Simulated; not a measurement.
**Single-point calculation, with input and output: SiC**

- system: SiC (P6₃mc, 4 atoms in the cell)
- method: DFT r2SCAN, scalar-relativistic, plane waves, PAW, no spin polarisation

The structure derives from an entry of the Crystallography Open Database. It belongs to a series of runs on one base structure; here: bands on a fine mesh, Fermi surface. Figures and captions count atoms from 1; the log counts them from 0 in places.

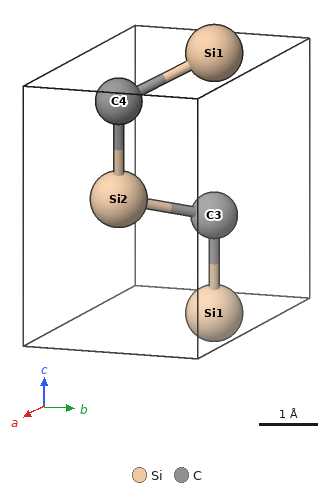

Figure 1. The input geometry (ball-and-stick view of the cell of the calculation, seen at an oblique angle; atoms are numbered from 1 in the order of the input). Near neighbours in the crystal (not all of them lie inside the picture): Si has 4 C at 1.88 to 1.90 Å; C has 4 Si at 1.88 to 1.90 Å.

The input:
```yaml
crystal:
  lattice:
    - [3.0758759024, 0.0, 0.0]
    - [-1.5379379512, 2.6637866703, 0.0]
    - [0.0, 0.0, 5.0484060488]
  atoms:
    - { symbol: Si, position: [0.3333333333, 0.6666666667, 0.0046040562] }
    - { symbol: Si, position: [0.6666666667, 0.3333333333, 0.5046040562] }
    - { symbol: C, position: [0.3333333333, 0.6666666667, 0.3803959438] }
    - { symbol: C, position: [0.6666666667, 0.3333333333, 0.8803959438] }
basis:
  ecutwfc: 500
  ecutrho_ratio: 4
kpoints:
  mp_grid: { grid: [12, 12, 8] }
hamiltonian:
  xc: r2scan
scf:
  occupations: { method: gaussian, width: 0.05 }
output:
  forces: true
  stress: true
  eigenvalues: true
  eigenstates:
    nscf_kmesh: { grid: [16, 16, 10] }
    de_dk: true
    e_range: [-2.5, 5.152664710503]
  write_density: true
  write_potential: true
  elf: true
  volumetric_format: npy
```

Run on 4 threads of Intel Xeon (Granite Rapids), 32 GiB of memory available, shared host.

Launched with:
```bash
dft run input.yaml --threads 4 --pin off --max-ram 9216MiB --backend cpu --events-out ev --progress --plain --runs-dir out
```

Output:
```
Engine: dft, x86_64-unknown-linux-gnu
Pseudopotentials: kind: paw
Pseudopotential: Si, paw, valence charge 4, recommended cutoff 500 eV (meta_gga), Si.paw
Pseudopotential: C, paw, valence charge 4, recommended cutoff 500 eV (meta_gga), C.paw
Functional definition: r2SCAN
  parameter k0 = 0.174
  parameter k1 = 0.065
  parameter a1 = 4.9479
  exchange = r2scan_x(k0 = k0, k1 = k1, a1 = a1)
  correlation = r2scan_c
Crystal: 4 atoms, lattice volume = 41.364 Å³
Basis set: ecut = 500 eV, 1099 PW (Γ), exchange–correlation on 96×96×160 points (64 copies of the dense FFT grid, shifted against one another)
Bands: 12, of which v1, the nominal top of the filled ones, is band 8 counted from 1 (7 counted from 0)
Symmetry: 12 space group operations
Space group: P63mc (ITA 186), of the structure as read, at distance tolerance 3.5e-5 Å
k-points: 95 of 1152 (time reversal used)
Non-local potential: Si, projectors of the file, l = 0: 2, l = 1: 2, l = 2: 2
Non-local potential: C, projectors of the file, l = 0: 2, l = 1: 2, l = 2: 1
PAW form: soft (Blöchl's): semilocal exchange-correlation on the pseudo side does not see the compensation charge
PAW frozen core: Si, regenerated for the run's functional (the file was generated under x = pbe(κ = 0.804, μ = 0.2195149727645171), c = pbe(β = 0.06672455060314922))
PAW frozen core: C, regenerated for the run's functional (the file was generated under x = pbe(κ = 0.804, μ = 0.2195149727645171), c = pbe(β = 0.06672455060314922))
PAW one-centre angular grid: Si, 302 points (default); XC on 160 Gauss nodes
PAW one-centre angular grid: C, 302 points (default); XC on 239 of its mesh's 2573 points in the sphere
Initial density: superposition of atomic densities (neutral atoms: chi_scale 0, normalization atom), corrected by the library's trained network
Initial wavefunctions: pseudopotential atomic-orbital guess
Functional: x = r2scan, c = r2scan; τ floored in thin density (d = 2e-4 eV/Å³)
SCF iter   1: F=—  HF=-1782.562193 eV  |F-HF|=—  |Δ(HF+E_count)|=         —  Δρ=5.86e-3  dr2=9.15e-3  dr2_τ=3.90e-1  ethr=1.77e-3  ⟨swp⟩=5.3  Hψ=7565  notcnv=0
preconditioner: auto → none  [insulator: Δε(μ)=2.621 eV  Ē_g=12.755 eV  σ=0.050 eV  W_gap=1.00  n_scr=2 (ndim 8)  ℏωp=23.1 eV  f_vac=0.000  D(μ)=0.00/eV (n_scr^D=0)  ε∞_Penn≈4.3]
SCF iter   2: F=—  HF=-1782.651872 eV  |F-HF|=—  |Δ(HF+E_count)|=   8.97e-2  Δρ=4.02e-3  dr2=3.59e-3  dr2_τ=6.57e-5  ethr=5.72e-5  ⟨swp⟩=2.0  Hψ=3044  notcnv=0
SCF iter   3: F=—  HF=-1782.651774 eV  |F-HF|=—  |Δ(HF+E_count)|=   9.75e-5  Δρ=1.24e-3  dr2=5.65e-4  dr2_τ=1.03e-5  ethr=2.24e-5  ⟨swp⟩=2.0  Hψ=2194  notcnv=0
SCF iter   4: F=—  HF=-1782.651826 eV  |F-HF|=—  |Δ(HF+E_count)|=   5.17e-5  Δρ=1.83e-4  dr2=9.14e-6  dr2_τ=2.62e-6  ethr=3.53e-6  ⟨swp⟩=2.1  Hψ=1846  notcnv=0
SCF iter   5: F=—  HF=-1782.651822 eV  |F-HF|=—  |Δ(HF+E_count)|=   4.20e-6  Δρ=6.27e-5  dr2=1.01e-6  dr2_τ=3.99e-8  ethr=5.71e-8  ⟨swp⟩=2.0  Hψ=1853  notcnv=0
SCF iter   6: F=—  HF=-1782.651822 eV  |F-HF|=—  |Δ(HF+E_count)|=   4.35e-7  Δρ=1.87e-5  dr2=9.36e-8  dr2_τ=1.10e-9  ethr=6.30e-9  ⟨swp⟩=2.0  Hψ=1900  notcnv=0
SCF iter   7: F=—  HF=-1782.651822 eV  |F-HF|=—  |Δ(HF+E_count)|=   2.44e-8  Δρ=4.01e-6  dr2=4.94e-9  dr2_τ=4.83e-11  ethr=5.85e-10  ⟨swp⟩=2.0  Hψ=1900  notcnv=0
SCF iter   8: F=—  HF=-1782.651822 eV  |F-HF|=—  |Δ(HF+E_count)|=  8.62e-10  Δρ=4.20e-7  dr2=6.31e-11  dr2_τ=6.33e-13  ethr=3.09e-11  ⟨swp⟩=2.8  Hψ=1892  notcnv=0
SCF iter   9: F=-1782.651822 eV  HF=-1782.651822 eV  |F-HF|=2.27e-13  |Δ(HF+E_count)|=  5.91e-12  Δρ=2.17e-8  dr2=1.75e-13  dr2_τ=2.92e-15  ethr=1.00e-12  ⟨swp⟩=6.0  Hψ=4977  notcnv=0
SCF 1 converged in 9 iterations: F = -1782.651822 eV  dr2 = 1.75e-13
  greatest PAW one-centre occupation: 0.659 electrons in one spin orbital (limit 2), on the C atom at site 3 (counted from 0), in its partial waves of l = 0
```

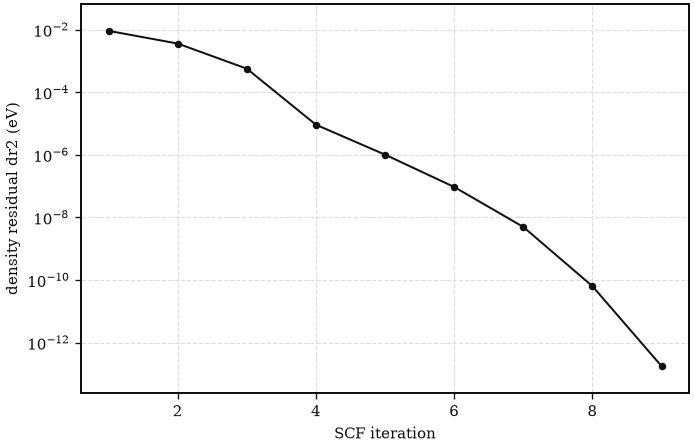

Figure 2. Convergence of the self-consistent field: density residual dr2 against the SCF iteration. The residual falls at every step.

```
NSCF: frozen V_eff on 180 k-points
SCF converged after 9 iterations
Free energy (F): -1782.651822 eV
Harris-Foulkes:  -1782.651822 eV  (|F-HF|=2.27e-13)
Internal energy: -1782.651822 eV  (E = F + TS)
E sigma→0 (E₀):  -1782.651822 eV
Fermi energy:    10.846693 eV
--- Per-component energies (eV) ---
  E_band       = 51.111421
  E_kinetic    = 272.179237
  E_local      = -209.009577  (includes V_loc(G=0)·N_el)
  E_nonlocal   = 100.671793
  E_hartree    = 65.877125
  E_xc         = -202.767981
  E_vxc        = -237.356911  (∫ρ·V_xc dr)
  E_paw        = -1240.564895  (= ΣΔE_a)
  E_vpaw       = -18.269048  (= ΣTr[D̂ρ^β])
  E_aug_tail   = 0.000016  (compensation charges beyond the density's cutoff)
  E_vtau       = 11.141659  (kinetic-family band-sum trace: ∫τ·v_τ [+ j·A + Jᵃ·Aᵃ] dr)
  E_ewald      = -568.835126
  E_core_change = -0.202413  (= ΣΔE_core)
  E_smearing   = -0.000000  (= −TS)
  E_closure    = 0.000000  (closes the sum)
  Σ components = -1782.651822   (vs F -1782.651822, Δ=0.00e0)
--- Forces (eV/Å), atoms counted from 1 ---
  atom   1  Si     0.00000000    -0.00000000    -0.00221755
  atom   2  Si     0.00000000     0.00000000    -0.00221755
  atom   3  C     -0.00000000    -0.00000000     0.00222111
  atom   4  C     -0.00000000     0.00000000     0.00222111
  max |Σ_I F_I| component: 7.12e-6 eV/Å
--- Stress (GPa, compression-positive) ---
       -0.118999       0.000000       0.000000
       -0.000000      -0.118999       0.000000
        0.000000       0.000000      -0.029342
  P = ⅓ Tr σ = -0.0891 GPa (-0.891 kbar)
--- Band table (eV; the first three rows and the last of 95) ---
  k-point 0: bands = ["-6.8313", "-3.2040", "0.5299", "8.1371", "8.1371", "9.4079", "9.5204", "9.5204", "14.8797", "16.2676", "16.7073", "16.7073"]
  k-point 1: bands = ["-6.7521", "-3.5265", "0.9823", "8.1822", "8.1822", "8.9584", "9.4587", "9.4587", "14.9530", "16.6128", "16.7297", "16.7297"]
  k-point 2: bands = ["-6.5158", "-4.2106", "2.0514", "7.8428", "8.3134", "8.3134", "9.2876", "9.2876", "15.1706", "16.8260", "16.8260", "17.1360"]
  k-point 94: bands = ["-1.9791", "-1.9791", "1.5282", "1.5282", "3.6967", "3.6967", "7.7012", "7.7012", "15.1038", "15.1038", "16.0776", "16.0776"]
--- Fermi surface from the table of eigenstates not read: on its mesh, or on one of the eight of every second point, the electrons fill whole bands (an insulator's do; a metal wants a denser output.eigenstates.nscf_kmesh) ---
```

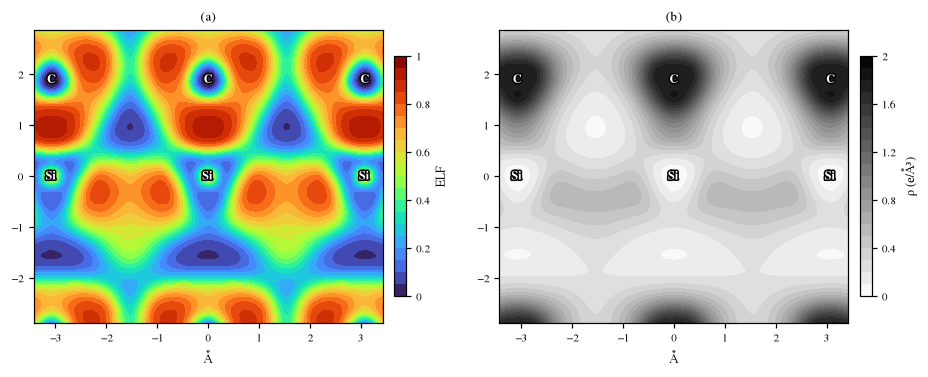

Figure 3. (a) electron localisation function; (b) valence charge density (pseudo) on the (100) plane of the conventional cell. Away from the nuclei the density in this plane falls to 0.09 e/Å³ at its lowest. The fields are those of the smooth PAW valence density.

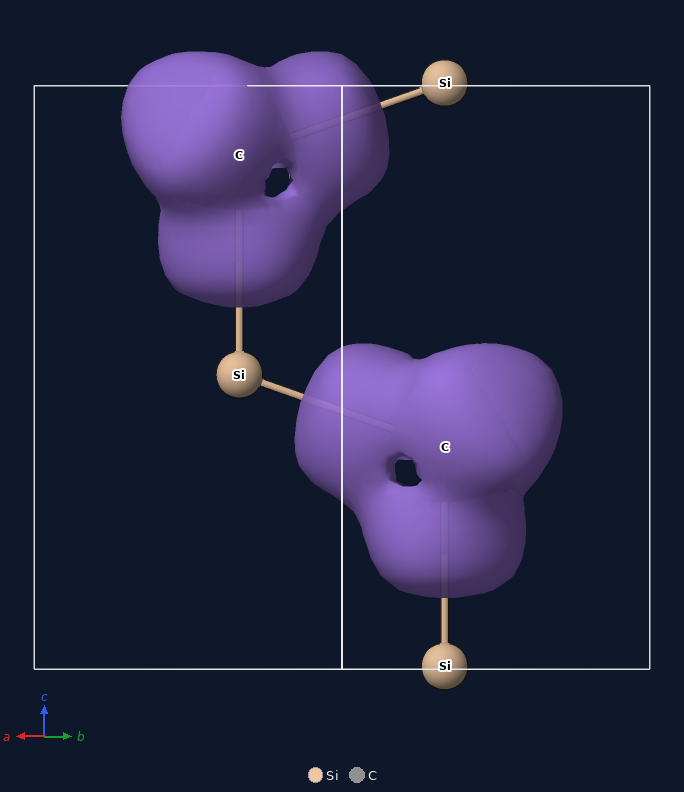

Figure 4. Isosurface of the electron localisation function at 0.7 (purple), seen along [110]. Only the valence region is drawn (cores and ρ < 0.01 e/Å³ removed). Sticks mark near contacts. The outline is the cell set on symmetry axes. Along the contacts the grid gives the following. Si–C (1.88 Å): the ELF peaks at about 0.95 between the atoms, which marks a covalent bond.

Summary:

```csv
quantity,value
outcome,converged
space group (tolerance 0.01 Å),P6₃mc (186)
electrons treated,16
free energy,−1782.6518 eV
Fermi energy,10.847 eV
gap on the k-point mesh,2.65 eV
pressure,−0.09 GPa
largest force (length of the vector),0.002 eV/Å
wall time,3.1 s (CPU time 11 s)
peak memory,0.55 GiB
```
